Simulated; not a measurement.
# Electron–phonon scattering in Mo (Im-3m), part 2 of 3

Question: is the lattice of Mo (Im-3m) stable, and if so, what are its coupling constant and resistivity?

DFT PBE, scalar-relativistic, plane waves, PAW.

So far. Step 2 (Relaxing cell and atoms): The largest force is now zero by symmetry and the largest stress component 2.2e-4 GPa, small enough for phonons. The relaxed cell has a = 3.163 Å (conventional setting).

**3. Phonons: q 2×2×2, k 8×8×8**

Couplings are defined for a stable lattice alone, so phonons come first.

The input, input.yaml:

```yaml
crystal:
  lattice:
    - [-1.581641162, 1.581641162, 1.581641162]
    - [1.581641162, -1.581641162, 1.581641162]
    - [1.581641162, 1.581641162, -1.581641162]
  atoms:
    - { symbol: Mo, position: [0.0, 0.0, 0.0] }
kpoints:
  mp_grid: { grid: [8, 8, 8] }
hamiltonian:
  xc: pbe
scf:
  occupations: { method: methfessel_paxton, width: 0.2 }
output:
  eigenvalues: true
phonons:
  method: dfpt
  qmesh: [2, 2, 2]
  temperatures: { t_max: 1000, t_step: 50 }
  qpath:
    path:
      - [[0.0, 0.0, 0.0], [0.5, -0.5, 0.5], [0.0, 0.0, 0.5], [0.0, 0.0, 0.0], [0.25, 0.25, 0.25], [0.5, -0.5, 0.5]]
      - [[0.25, 0.25, 0.25], [0.0, 0.0, 0.5]]
    npoints: 10
```

Started as:

```sh
> dft run input.yaml --threads 4 --pin off --max-ram 10240MiB --backend cpu --events-out ev --progress --plain --runs-dir out
```

Numbers of over 12 decimals in the logs are rounded to 6 here.

The program printed:

```text
[...]
Crystal: 1 atoms, lattice volume = 15.826 Å³
Basis set: ecut = 420 eV, 321 PW (Γ), exchange–correlation on 40×40×40 points (8 copies of the dense FFT grid, shifted against one another)
Bands: 11, of which v1, the nominal top of the filled ones, is band 7 counted from 1 (6 counted from 0)
Symmetry: 48 space group operations
k-points: 29 of 512
[...]
SCF iter   1: F=—  HF=-4955.999856 eV  |F-HF|=—  |Δ(HF+E_count)|=         —  Δρ=3.04e-3  dr2=1.06e-3  ethr=1.77e-3  ⟨swp⟩=4.9  Hψ=1726  notcnv=0
[...]
SCF iter   7: F=-4955.999661 eV  HF=-4955.999661 eV  |F-HF|=2.73e-12  |Δ(HF+E_count)|=  3.32e-10  S|Δr|=    0.00e0  Δρ=2.45e-7  dr2=2.77e-12  ethr=1.00e-12  ⟨swp⟩=4.3  Hψ=1475  notcnv=0
SCF 1 converged in 7 iterations: F = -4955.999661 eV  dr2 = 2.77e-12
[...]
NSCF: frozen V_eff on 29 k-points
[...]
DFPT response loops at q = (0, 0, 0) (fractional): preconditioner auto → Kerker (q_TF=auto, 2.673 Å⁻¹) (partly filled bands, converged f_vac=0.000); β = 1.00, the filter's whole step (`scf.mixing.beta` (0.50) is not read by the response loops under this deck's `scf.mixing.preconditioner`; to damp them name `kerker` or `kerker_dos`, under which they read `scf.mixing.beta`, and type it under 1.00, their step now; both keys bind the ground state too); Broyden in place of MSR1
[...]
SCF converged after 7 iterations
Stability not checked: this state was not tested for a lower state beside it, because cold or Methfessel-Paxton smearing, or corrected tetrahedra, fill the levels in a way that the test cannot read (fill_not_monotonic; see scf.lower_state_search)
Free energy (F): -4955.999661 eV
[...]
Internal energy: -4955.998445 eV  (E = F + TS)
E sigma→0 (E₀):  -4955.999357 eV
Entropy (-TS):   -0.001217 eV (-1.217 meV/atom)
Fermi energy:    20.685220 eV
[...]
--- Band table (eV; the first three rows and the last of 29) ---
  k-point 0: bands = [... 3 lower, -13.7785, 13.6159, 19.4549, 19.4549, 19.4549, 22.4322, 22.4322, 35.4790]
  k-point 1: bands = [... 3 lower, -13.7800, 14.2663, 19.0992, 19.3676, 20.0848, 22.0093, 22.4512, 35.8781]
  k-point 2: bands = [... 3 lower, -13.7837, 15.5731, 18.3455, 19.2539, 21.8311, 21.9120, 22.5910, 35.4522]
  k-point 28: bands = [... 3 lower, -14.7071, 15.4595, 15.4595, 24.6985, 24.6985, 24.6985, 29.7560, 29.7560]
--- Phonons (Γ-DFPT): 1 representative perturbation + reference (Σ response iterations 3) ---
  ASR residual: 7.769e-5 → 0.000e0 eV/Å²; symmetrization residual: 2.660e-13 eV/Å²
  ASR residual per site (eV/Å²): 7.77e-5
  Γ frequencies (cm⁻¹): 0.00 0.00 0.00
--- Phonons (arbitrary-q DFPT): 3 irreducible q on the 2×2×2 mesh ---
  q = [0.0000, 0.0000, 0.0000] (star 1, of the zone-centre solve; hermiticity 1.81e-9, symmetrization 2.93e-9): 0.00 0.00 0.00
  q = [0.0000, 0.0000, -0.5000] (star 6, 2 solved perturbations in 245 linear systems a pass and spin channel, the states on 150 of 512 k-point pairs; hermiticity 1.64e-9, symmetrization 1.35e-9): 97.85 189.06 260.74
  q = [-0.5000, -0.5000, -0.5000] (star 1, 1 solved perturbation on 59 of 512 k-point pairs; hermiticity 3.52e-10, symmetrization 1.76e-10): 188.14 188.14 188.14
  sum rule: each row above includes the acoustic sum rule's correction from the zone centre's row sums; it moved no ω² by more than (0.47 cm⁻¹)²
  mesh force constants: q→R imaginary residual 0.00e0; ASR residual 7.769e-5 → 0.000e0 eV/Å²; symmetrization residual 1.066e-14 eV/Å²
  interpolated dispersion: 62 rows × 3 modes
  density of states and harmonic sums: on the 28×28×28 q-mesh, interpolated from the force constants of a 2×2×2 supercell (no non-analytic term)
  largest difference from the sums on the solved wave vectors: F 5.59e-2 eV, S 8.82e-5 and C_V 3.23e-5 eV/K
  zero-point energy: 0.032300 eV/cell   skipped modes (ω ≤ 0): 3   left out of the sums: 4.56e-5 of the cell's modes: C_V's classical limit lies that fraction below 3 k_B per atom; for a crystal, a wire or a layer, F and S can be off by more, and a phonons.interpolated_qmesh denser along its periods is the remedy for the sampling
```

Elapsed: 2.2 s, on 4 threads of Arm Neoverse V1, shared host; peak memory 0.39 GiB; 7.2 s of CPU time.

The column dr2 measures how far the density is from self-consistency, as an energy; F and HF (Harris–Foulkes) agree once it is small.

Numbers from this step:

```
zero point energy                                                              : 0.03230 eV/cell
share of imaginary modes in the plain interpolation between solved wavevectors : 0
highest frequency, solved or plainly interpolated                              : 260.7 cm⁻¹
Debye temperature (second moment)                                              : 336 K
```

Solved on the 2×2×2 mesh alone; all other wavevectors are interpolated. The phonon branches at the labelled points (cm⁻¹):

```csv
point,branch 1,branch 2,branch 3
Γ,0,0,0
H,188,188,188
N,98,189,261
Γ,0,0,0
P,219,219,219
H,188,188,188
jump to P,219,219,219
N,98,189,261
```

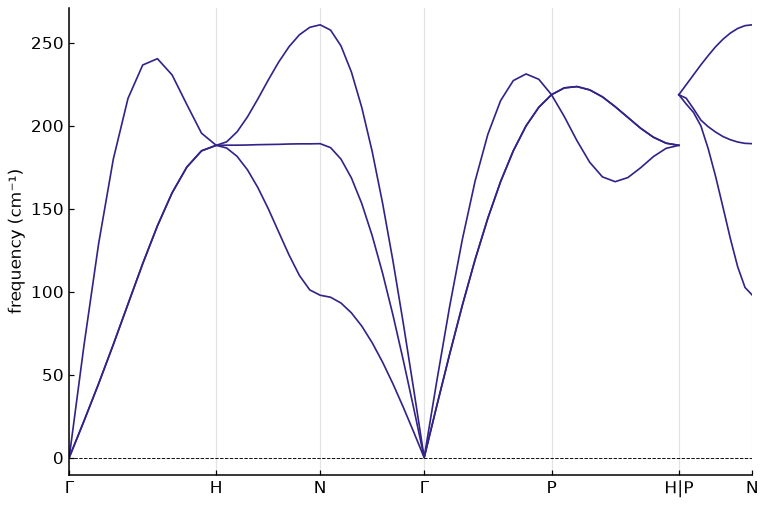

Phonon branches along the path.

Lowest modes at the softest wavevector of the mesh. Modes at q = (0.000, 0.500, 0.500):

```csv
mode,frequency (cm⁻¹)
1,97.8
2,189.1
3,260.7
```

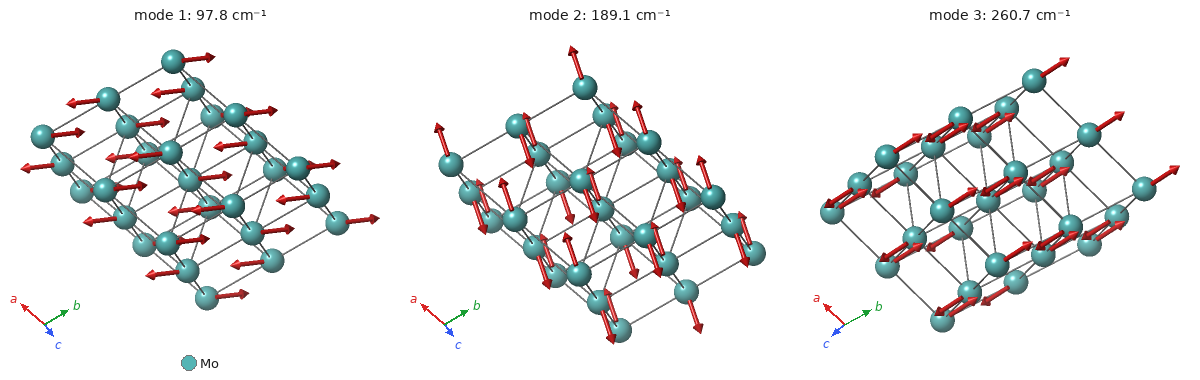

Displacement patterns of modes 1, 2 and 3 at q = (0.000, 0.500, 0.500); arrows are exaggerated. 2×2×2 cells are drawn. The axes are those of the cell as run, not the conventional ones. Some periodic images of atoms are drawn too.

Among the solved wavevectors the lowest mode, translations apart, is 97.8 cm⁻¹, so these are real on this k mesh.

**4. Resistivity: q 2×2×2, k 8×8×8, scattering 12×12×12**

The cheapest meshes give a first estimate and the cost of a run.

input.yaml: that of step 3 with these lines changed.

```diff
@@ -24 +24,6 @@
     npoints: 10
+  electrical_resistivity:
+    mesh: [12, 12, 12]
+    temperatures: [20.0, 50.0, 80.0, 100.0, 150.0, 200.0, 273.0, 300.0, 400.0, 500.0, 600.0, 800.0]
+  superconductivity: { mesh: [12, 12, 12], eliashberg_equations: false }
+  electron_occupations: "off"
```

The program printed:

```text
[...]
Crystal: 1 atoms, lattice volume = 15.826 Å³
Basis set: ecut = 420 eV, 321 PW (Γ), exchange–correlation on 40×40×40 points (8 copies of the dense FFT grid, shifted against one another)
Bands: 11, of which v1, the nominal top of the filled ones, is band 7 counted from 1 (6 counted from 0)
Symmetry: 48 space group operations
k-points: 29 of 512
[...]
SCF iter   1: F=—  HF=-4955.999856 eV  |F-HF|=—  |Δ(HF+E_count)|=         —  Δρ=3.04e-3  dr2=1.06e-3  ethr=1.77e-3  ⟨swp⟩=4.9  Hψ=1726  notcnv=0
[...]
SCF iter   7: F=-4955.999661 eV  HF=-4955.999661 eV  |F-HF|=2.73e-12  |Δ(HF+E_count)|=  3.32e-10  S|Δr|=    0.00e0  Δρ=2.45e-7  dr2=2.77e-12  ethr=1.00e-12  ⟨swp⟩=4.3  Hψ=1475  notcnv=0
SCF 1 converged in 7 iterations: F = -4955.999661 eV  dr2 = 2.77e-12
[...]
SCF iter   1: F=—  HF=-4955.999856 eV  |F-HF|=—  |Δ(HF+E_count)|=         —  Δρ=3.04e-3  dr2=1.06e-3  ethr=1.77e-3  ⟨swp⟩=4.9  Hψ=1726  notcnv=0
[...]
SCF iter   7: F=-4955.999661 eV  HF=-4955.999661 eV  |F-HF|=3.64e-12  |Δ(HF+E_count)|=  3.32e-10  S|Δr|=    0.00e0  Δρ=2.48e-7  dr2=2.81e-12  ethr=1.00e-12  ⟨swp⟩=1.2  Hψ=953  notcnv=0
SCF 2 converged in 7 iterations: F = -4955.999661 eV  dr2 = 2.81e-12
[...]
SCF converged after 7 iterations
[...]
Free energy (F): -4955.999661 eV
[...]
Internal energy: -4955.998445 eV  (E = F + TS)
E sigma→0 (E₀):  -4955.999357 eV
Entropy (-TS):   -0.001217 eV (-1.217 meV/atom)
Fermi energy:    20.685220 eV
[...]
--- Band table (eV; the first three rows and the last of 29) ---
  k-point 0: bands = [... 3 lower, -13.7785, 13.6159, 19.4549, 19.4549, 19.4549, 22.4322, 22.4322, 35.4790]
  k-point 1: bands = [... 3 lower, -13.7800, 14.2663, 19.0992, 19.3676, 20.0848, 22.0093, 22.4512, 35.8781]
  k-point 2: bands = [... 3 lower, -13.7837, 15.5731, 18.3455, 19.2539, 21.8311, 21.9120, 22.5910, 35.4522]
  k-point 28: bands = [... 3 lower, -14.7071, 15.4595, 15.4595, 24.6985, 24.6985, 24.6985, 29.7560, 29.7560]
[...]
ASR residual: 8.076e-5 → 0.000e0 eV/Å²; symmetrization residual: 2.660e-13 eV/Å²
  ASR residual per site (eV/Å²): 8.08e-5
  Γ frequencies (cm⁻¹): 0.00 0.00 0.00
--- Phonons (arbitrary-q DFPT): 3 irreducible q on the 2×2×2 mesh ---
[...]
interpolated dispersion: 62 rows × 3 modes
[...]
--- Electrical resistivity: potentials and phonons of a 2×2×2 supercell ---
  scattering by harmonic phonons alone, with no dipole-dipole term; scattering by other electrons, impurities, surfaces and spin disorder is left out, and so is spin–orbit coupling
  the resistivity is that of a variational response, whose dependence on the energy is improved iteratively
  at the Fermi level of each mesh (of a tensor a third of its trace):
           mesh   spin    states/(eV spin)  plasma energy (eV)         λ      λ_tr    ħω_log (meV)
       12×12×12                     0.3020              8.2532    0.5683    0.5034          18.332
          6×6×6                     0.3011              7.1923    0.5688    0.5121          18.418
          3×3×3                     0.3094              7.3806    0.5968    0.6351          16.367
  resistivity on the deck's mesh, µΩ·cm:
     T (K)       trace/3  mesh converged            xx            yy            zz    lowest order   relaxation time
     20.00     5.1144e-3              no     5.1144e-3     5.1144e-3     5.1144e-3       1.0810e-2         7.0817e-3
     50.00     2.7861e-1              no     2.7861e-1     2.7861e-1     2.7861e-1       3.8270e-1         3.1859e-1
     80.00      1.0462e0              no      1.0462e0      1.0462e0      1.0462e0        1.2507e0          1.1684e0
    100.00      1.6850e0              no      1.6850e0      1.6850e0      1.6850e0        1.9215e0          1.8700e0
    150.00      3.3296e0              no      3.3296e0      3.3296e0      3.3296e0        3.6181e0          3.6665e0
    200.00      4.9069e0              no      4.9069e0      4.9069e0      4.9069e0        5.2625e0          5.3853e0
    273.00      7.1089e0              no      7.1089e0      7.1089e0      7.1089e0        7.5922e0          7.7840e0
    300.00      7.9057e0              no      7.9057e0      7.9057e0      7.9057e0        8.4423e0          8.6519e0
    400.00      1.0814e1              no      1.0814e1      1.0814e1      1.0814e1        1.1570e1          1.1819e1
    500.00      1.3688e1              no      1.3688e1      1.3688e1      1.3688e1        1.4696e1          1.4945e1
    600.00      1.6542e1              no      1.6542e1      1.6542e1      1.6542e1        1.7838e1          1.8047e1
    800.00      2.2210e1              no      2.2210e1      2.2210e1      2.2210e1        2.4183e1          2.4197e1
  mean free path at 20 K (of a tensor a third of its trace): 25010 nm by what each carries, 12303 by the Fermi surface alone
[...]
Hall coefficient in a weak field at 50 K (a third of the trace): 1.443e-10 m³/C (as a tensor it moves by 36.3 % between the two finest meshes); by each state's relaxation time: 1.742e-10 m³/C; by a constant relaxation time: 9.096e-11 m³/C
[...]
the resistivity times a path that all electrons share, by the Fermi surface of the deck's mesh alone (a third of the trace): 6.292e-16 Ω·m²
  not converged in the mesh (λ_tr; the resistivity at 20 K by 55.25 %; the resistivity at 50 K by 34.95 %; the resistivity at 80 K by 34.14 %; the resistivity at 100 K by 34.38 %; the resistivity at 150 K by 35.00 %; the resistivity at 200 K by 35.29 %; the resistivity at 273 K by 35.37 %; the resistivity at 300 K by 35.35 %; the resistivity at 400 K by 35.14 %; the resistivity at 500 K by 34.86 %; the resistivity at [...]
  vibrations of 8 cells: unjudged by the run; compare a larger repeat
  the changes of the potential over all sites missed a rigid shift's by 0.00 % (the site terms' by 0.02 %)
  between the force constants' wavevectors the phonons are obtained by Fourier interpolation alone: phonons.electron_occupations is off
--- Superconductivity: potentials and phonons of a 2×2×2 supercell ---
  pairing by harmonic phonons, in the closed forms alone; spin fluctuations are left out, and so is spin–orbit coupling
           mesh         λ    ħω_log (meV)  μ* declared at (meV)
       12×12×12    0.5683          18.332               20.334
          6×6×6    0.5688          18.418               20.277
          3×3×3    0.5968          16.367               18.874
  λ by the species' shares of the modes' patterns: Mo 0.5683
  transition temperature on the deck's mesh (K), isotropic and anisotropic, restricted to the Fermi surface (FSR) and over the full bandwidth (FBW), and the last with the density of states resolved in a narrower window:
        μ*   McMillan   Allen–Dynes      iso. FSR      iso. FBW    aniso. FSR    aniso. FBW  narrow window
      0.08      5.118         5.262             -             -             -             -              -
      0.10      4.102         4.206             -             -             -             -              -
      0.12      3.191         3.266             -             -             -             -              -
      0.13      2.779         2.841             -             -             -             -              -
      0.14      2.396         2.448             -             -             -             -              -
      0.16      1.721         1.755             -             -             -             -              -
      0.20      0.742         0.754             -             -             -             -              -
  not judged without the Eliashberg equations: between neighbouring meshes, the two finest first, λ moves by 0.09 % and 4.92 %
  vibrations of 8 cells: unjudged by the run; compare a larger repeat
[...]
```

Elapsed: 25 s, on 4 threads; peak memory 0.48 GiB; 86 s of CPU time.

Numbers from this step:

* resistivity at 300 K: 7.906 μΩ cm
* coupling constant λ: 0.5683
* density of states at the Fermi level: 0.302 states/eV a spin and cell
* log mean phonon energy ħω_log: 18.33 meV
* transport coupling constant λ_tr: 0.5034, 0.5034, 0.5034 (xx, yy, zz)
* Drude plasma energy: 8.253, 8.253, 8.253 eV (xx, yy, zz)
* resistivity times mean free path: 6.292, 6.292, 6.292 × 10⁻¹⁶ Ω m² (xx, yy, zz)
* second-moment phonon energy ħω₂: 20.33 meV
* coupling λ by branch: 0.297, 0.159, 0.112 (branches by rank of frequency)

The Eliashberg function α²F has structure finer than the step of the table below, so its rows give means over 2 meV, whole bins alone (the curve runs from 0.126 to 32.2 meV). Peaks (meV: height): α²F 23.1: 0.659, 29.7: 0.588; α²F tr 20.3: 0.401, 23.1: 0.619, 29.7: 0.610.

The Eliashberg function α²F by phonon energy; means over each step:

```csv
phonon energy (meV),α²F,α²F tr
2,3.9e-4,1.4e-4
4,0.00269,0.00122
6,0.00883,0.00600
8,0.0182,0.0150
10,0.0400,0.0310
12,0.121,0.0774
14,0.225,0.165
16,0.261,0.229
18,0.311,0.299
20,0.371,0.353
22,0.402,0.365
24,0.268,0.255
26,0.144,0.143
28,0.221,0.222
30,0.334,0.333
```

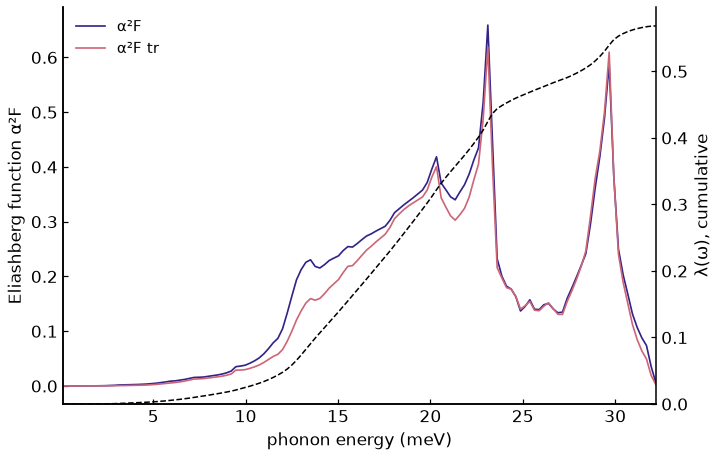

Eliashberg function α²F, plotted against phonon energy. The dashed line is the running λ.

Resistivity, by row:

```csv
T (K),ρ_xx (μΩ cm),ρ_yy,ρ_zz,"ρ by Ziman's lowest order, mean","ρ by relaxation times, mean",within 2 % of the coarser mesh
20,0.005114,0.005114,0.005114,0.01081,0.007082,no
50,0.2786,0.2786,0.2786,0.3827,0.3186,no
80,1.046,1.046,1.046,1.251,1.168,no
100,1.685,1.685,1.685,1.922,1.87,no
150,3.33,3.33,3.33,3.618,3.667,no
200,4.907,4.907,4.907,5.263,5.385,no
273,7.109,7.109,7.109,7.592,7.784,no
300,7.906,7.906,7.906,8.442,8.652,no
400,10.81,10.81,10.81,11.57,11.82,no
500,13.69,13.69,13.69,14.7,14.95,no
600,16.54,16.54,16.54,17.84,18.05,no
800,22.21,22.21,22.21,24.18,24.2,no
```

By its own test the run is not converged in the mesh. λ = 0.568 and 7.91 μΩ cm at 300 K. The run's own test puts 35 % between its two finest meshes on the component of the resistivity at 300 K that moves most, so it is not converged.

**5. Electron–phonon run: q 3×3×3, k 9×9×9, scattering 16×16×16**

The next rung changes the q mesh, which sets the reach of the force constants and couplings; the k mesh of the density and its response; the scattering mesh, which samples the Fermi surface; the phonon self-energy between the q points, now taken in.

input.yaml, the sections that differ from step 4:

```yaml
kpoints:
  mp_grid: { grid: [9, 9, 9] }
phonons:
  method: dfpt
  qmesh: [3, 3, 3]
  temperatures: { t_max: 1000, t_step: 50 }
  qpath:
    path:
      - [[0.0, 0.0, 0.0], [0.5, -0.5, 0.5], [0.0, 0.0, 0.5], [0.0, 0.0, 0.0], [0.25, 0.25, 0.25], [0.5, -0.5, 0.5]]
      - [[0.25, 0.25, 0.25], [0.0, 0.0, 0.5]]
    npoints: 10
  electrical_resistivity:
    mesh: [16, 16, 16]
    temperatures: [20.0, 50.0, 80.0, 100.0, 150.0, 200.0, 273.0, 300.0, 400.0, 500.0, 600.0, 800.0]
  superconductivity: { mesh: [16, 16, 16] }
# crystal, hamiltonian, scf, output: as in step 4
```

The program printed:

```text
[...]
Crystal: 1 atoms, lattice volume = 15.826 Å³
Basis set: ecut = 420 eV, 321 PW (Γ), exchange–correlation on 40×40×40 points (8 copies of the dense FFT grid, shifted against one another)
Bands: 11, of which v1, the nominal top of the filled ones, is band 7 counted from 1 (6 counted from 0)
Symmetry: 48 space group operations
k-points: 35 of 729
[...]
gaps at the Fermi level over the full bandwidth under μ* = 0.1, 0.575 K: 0.164 to 0.477 meV
[...]
not converged in the mesh (λ, the transition temperature): between neighbouring meshes, the two finest first, λ moves by 5.63 % and 7.26 % and the anisotropic transition temperature over the full bandwidth at μ* = 0.13 by 28.52 % and 41.28 %; converged means that the two finest part by at most 2.00 % and 5.00 %
  vibrations of 27 cells: unjudged by the run; compare a larger repeat
[...]
[key lines of the parts left out:]
SCF converged after 8 iterations
Free energy (F): -4956.036796 eV
Fermi energy:    20.794129 eV
```

Elapsed: 93 s, on 4 threads; peak memory 2.4 GiB.

This step gave:

```
zero point energy                                 : 0.03434 eV/cell
highest frequency, solved or plainly interpolated : 252.7 cm⁻¹
Debye temperature (second moment)                 : 351 K
resistivity at 300 K                              : 6.339 μΩ cm
coupling constant λ                               : 0.4565
density of states at the Fermi level              : 0.3086 states/eV a spin and cell
log mean phonon energy ħω_log                     : 21.64 meV
transport coupling constant λ_tr                  : 0.4201, 0.4201, 0.4201 (xx, yy, zz)
Drude plasma energy                               : 8.396, 8.396, 8.396 eV (xx, yy, zz)
resistivity times mean free path                  : 6.093, 6.093, 6.093 × 10⁻¹⁶ Ω m² (xx, yy, zz)
second-moment phonon energy ħω₂                   : 22.91 meV
coupling λ by branch                              : 0.205, 0.137, 0.114 (branches by rank of frequency)
```

By its own test the run is not converged in the mesh. λ = 0.457 and 6.34 μΩ cm at 300 K, against 0.568 and 7.91 in the run with q 2×2×2, k 8×8×8, scattering 12×12×12 (-19.7 % and -19.8 %). N(E_F) moves by +2.2 % and the coupling-weighted phonon energy by +12.7 %; λ goes as N/ω², which would give -19.5 % if the matrix elements stayed. The run's own test puts 14 % between its two finest meshes on the component of the resistivity at 300 K that moves most.

(Continued in part 3 of 3.)

[Logs are printed without paths, hosts, clocks, repeated set-up lines and the standing remarks that a program may print on its own settings, such as how far it seeks lower states.]

[Hosts, paths, dates, database ids (printed as entryN), source tags and the programs' standing remarks are cut or masked in the printed files.]
